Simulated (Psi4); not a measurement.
**C4H6 (cyclobutene) at wB97M-V/def2-SVP**

Aim: the vertical ionisation energy of C4H6 (cyclobutene) at wB97M-V/def2-SVP, from 2 runs. 

Program for the calculation: Psi4 1.11.

2 further runs of the same task are left out: 2 set aside as unsound or not needed.

**What was measured.**

From NIST CCCBDB, for the gas: dipole moment 0.13 D.

The results are compared with them further down.

### 1 The molecule

The species is C4H6 (10 atoms), meant as a singlet with charge 0. As SMILES, `C1=CCC1`. The shape is that of a PBE0-D4/def2-TZVP optimisation.

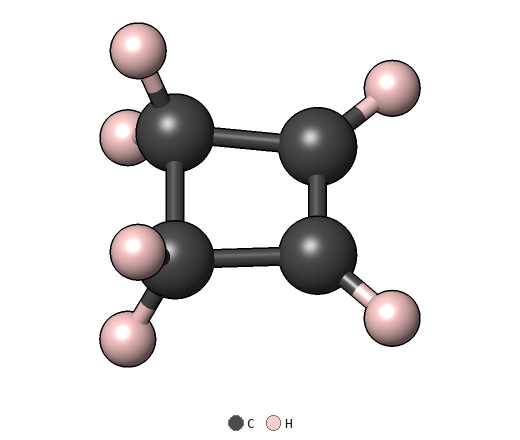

The structure, seen from a chosen angle (carbon dark grey, hydrogen pink).

### 2 The energy at wB97M-V/def2-SVP

c4h6.xyz reads:

```xyz
10
C4H6
C     -0.330000     1.010500    -0.386400
C     -1.095000     0.121800     0.249600
C      0.015700    -0.884200     0.415100
C      0.909300     0.154000    -0.327900
H     -0.516400     1.994800    -0.800900
H     -2.137500     0.111500     0.547000
H     -0.118800    -1.833400    -0.110700
H      0.317500    -1.095900     1.444600
H      1.737300     0.553600     0.264000
H      1.301000    -0.184000    -1.291300
```

run_ase.py reads:

```python
import numpy as np
from ase.calculators.psi4 import Psi4
from ase.io import read

a = read('c4h6.xyz')
calc = Psi4(atoms=a, method='wb97m-v', basis='def2-SVP', memory='1600MB', num_threads=1, charge=0, multiplicity=1, label='c4h6')
calc.psi4.set_options({'puream': True, 'e_convergence': 1e-09, 'd_convergence': 1e-08, 'scf_type': 'pk', 'dft_radial_points': 99, 'dft_spherical_points': 590})
a.calc = calc

print(f'energy: {a.get_potential_energy():.6f} eV')
```

The run is started by

```bash
$ python run_ase.py
```

c4h6.dat (excerpt; [...] marks lines left out):

```text
[...]
  Running in c1 symmetry.
[...]
  Nuclear repulsion =  113.694935757934644
[...]
  Multiplicity = 1
[...]
  Nalpha       = 15
  Nbeta        = 15
[...]
    Number of basis functions: 86
[...]
   @RKS iter   1:  -155.61189274883748   -1.76584e-01   6.06587e-03 DIIS/ADIIS
[...]
   @RKS iter  11:  -155.77330993888231   -1.59162e-12   2.77651e-09 DIIS
[...]
    Orbital Energies [Eh]
    ---------------------
    Doubly Occupied:
       1A    -10.354668     2A    -10.354666     3A    -10.353161
       4A    -10.352414     5A     -0.977455     6A     -0.765749
       7A     -0.752418     8A     -0.614175     9A     -0.605377
      10A     -0.565910    11A     -0.484720    12A     -0.455726
      13A     -0.426002    14A     -0.414927    15A     -0.344550
[...]
  @RKS Final Energy:  -155.77330993888231
   => Energetics <=
    Nuclear Repulsion Energy =            113.6949357579346440
    One-Electron Energy =                -433.0212535711910959
    Two-Electron Energy =                 179.9755362538977295
    DFT Exchange-Correlation Energy =     -16.5391265337248434
    Empirical Dispersion Energy =           0.0000000000000000
    VV10 Nonlocal Energy =                  0.1165981542012230
    Total Energy =                       -155.7733099388823064
[...]
 Multipole Moments:
 ------------------------------------------------------------------------------------
     Multipole            Electronic (a.u.)      Nuclear  (a.u.)        Total (a.u.)
 ------------------------------------------------------------------------------------
 L = 1.  Multiply by 2.5417464519 to convert [e a0] to [Debye]
 Dipole X            :         -1.0681404            1.1099155            0.0417751
 Dipole Y            :          0.8465496           -0.8796648           -0.0331153
 Dipole Z            :         -0.1018259            0.1058212            0.0039953
 Magnitude           :                                                    0.0534579
[...]
```

Standard output:

```text
energy: -4238.807669 eV
```

Run time: 3.4 min. Hardware: 1 thread of Intel Xeon Platinum 8375C at 2.90GHz (Ice Lake), shared host; peak memory 1 GiB.

### 3 The doublet cation at the same level

c4h6.py reads:

```python
import psi4

psi4.set_memory('1600 MB')
psi4.set_num_threads(1)
psi4.set_output_file('c4h6.out', False)

mol = psi4.geometry("""
1 2
C
C 1 1.333982
C 2 1.507674 1 94.26591
C 1 1.507607 2 94.26845 3 0.00118
H 1 1.084159 2 133.51316 3 179.99815
H 2 1.08414 1 133.51628 5 -0.00824
H 3 1.093406 2 115.83891 6 64.45008
H 3 1.093513 7 108.57941 2 132.35043
H 4 1.093439 1 115.84018 5 64.44595
H 4 1.093532 9 108.5793 1 132.35309
units angstrom
symmetry c1
no_reorient
no_com
""")

psi4.set_options({
    'reference': 'uks',
    'puream': True,
    'e_convergence': 1e-09,
    'd_convergence': 1e-08,
    'scf_type': 'pk',
    'dft_radial_points': 99,
    'dft_spherical_points': 590,
    'maxiter': 200,
})

energy_value = psi4.energy('wb97m-v/def2-SVP', molecule=mol)
print('E =', round(energy_value, 9))
```

The run is started by

```bash
$ python c4h6.py
```

c4h6.out (excerpt; [...] marks lines left out):

```text
[...]
  Running in c1 symmetry.
[...]
  Nuclear repulsion =  113.694945950227194
[...]
  Multiplicity = 2
[...]
  Nalpha       = 15
  Nbeta        = 14
[...]
    Number of basis functions: 86
[...]
   @UKS iter   1:  -155.35356825775483    8.17412e-02   3.97047e-03 ADIIS/DIIS
[...]
   @UKS iter  11:  -155.42415001089279   -1.07150e-11   8.50767e-09 DIIS
[...]
   @S^2 Observed:                7.517980924E-01
[...]
    Orbital Energies [Eh]
    ---------------------
    Alpha Occupied:
       1A    -10.667351     2A    -10.666616     3A    -10.589961
       4A    -10.589957     5A     -1.267902     6A     -1.036349
       7A     -1.008195     8A     -0.871300     9A     -0.871142
      10A     -0.817285    11A     -0.764234    12A     -0.689303
      13A     -0.676032    14A     -0.670293    15A     -0.644339
    Alpha Virtual:
      16A     -0.186477    17A     -0.042775    18A     -0.030885
      19A     -0.015270    20A     -0.011379    21A      0.013927
      22A      0.018795    23A      0.053327    24A      0.071770
      25A      0.141452    26A      0.198951    27A      0.254660
[...]
  @UKS Final Energy:  -155.42415001089279
   => Energetics <=
    Nuclear Repulsion Energy =            113.6949459502271935
    One-Electron Energy =                -425.1537913386547984
    Two-Electron Energy =                 172.3161986225485975
    DFT Exchange-Correlation Energy =     -16.3956819028228615
    Empirical Dispersion Energy =           0.0000000000000000
    VV10 Nonlocal Energy =                  0.1141786578091055
    Total Energy =                       -155.4241500108927880
[...]
 Multipole Moments:
 ------------------------------------------------------------------------------------
     Multipole            Electronic (a.u.)      Nuclear  (a.u.)        Total (a.u.)
 ------------------------------------------------------------------------------------
 L = 1.  Multiply by 2.5417464519 to convert [e a0] to [Debye]
 Dipole X            :         -0.0000022            0.0000080            0.0000058
 Dipole Y            :          1.8489756           -1.4201833            0.4287924
 Dipole Z            :         -0.0000045           -0.0000179           -0.0000224
 Magnitude           :                                                    0.4287924
[...]
```

The script printed:

```text
E = -155.424150011
```

Run time: 4 min. Hardware: 1 thread of Intel Xeon Platinum 8375C at 2.90GHz (Ice Lake), shared host; peak memory 1.1 GiB.

### 4 Results

Level: wB97M-V/def2-SVP.

```
                                          quantity          value
                        singlet C4H6: total energy  -155.77331 Eh
                       singlet C4H6: dipole moment         0.14 D
                         singlet C4H6: HOMO energy       -9.38 eV
                         singlet C4H6: LUMO energy        2.90 eV
                       singlet C4H6: HOMO–LUMO gap       12.28 eV
                      doublet cation: total energy  -155.42415 Eh
doublet cation: HOMO energy (highest over α and β)      -17.53 eV
 doublet cation: LUMO energy (lowest over α and β)       -9.59 eV
                              doublet cation: ⟨S²⟩          0.752
vertical ionisation energy (to the doublet cation)       9.501 eV
```

What this shows: The vertical ionisation energy comes to 9.50 eV (917 kJ/mol). −ε(HOMO) before ionisation, 9.38 eV, is 0.13 eV below this ionisation energy. At wB97M-V/def2-SVP: Experiment gives 0.13 D for the dipole moment (NIST CCCBDB), so the computed value is within 0.01 D.
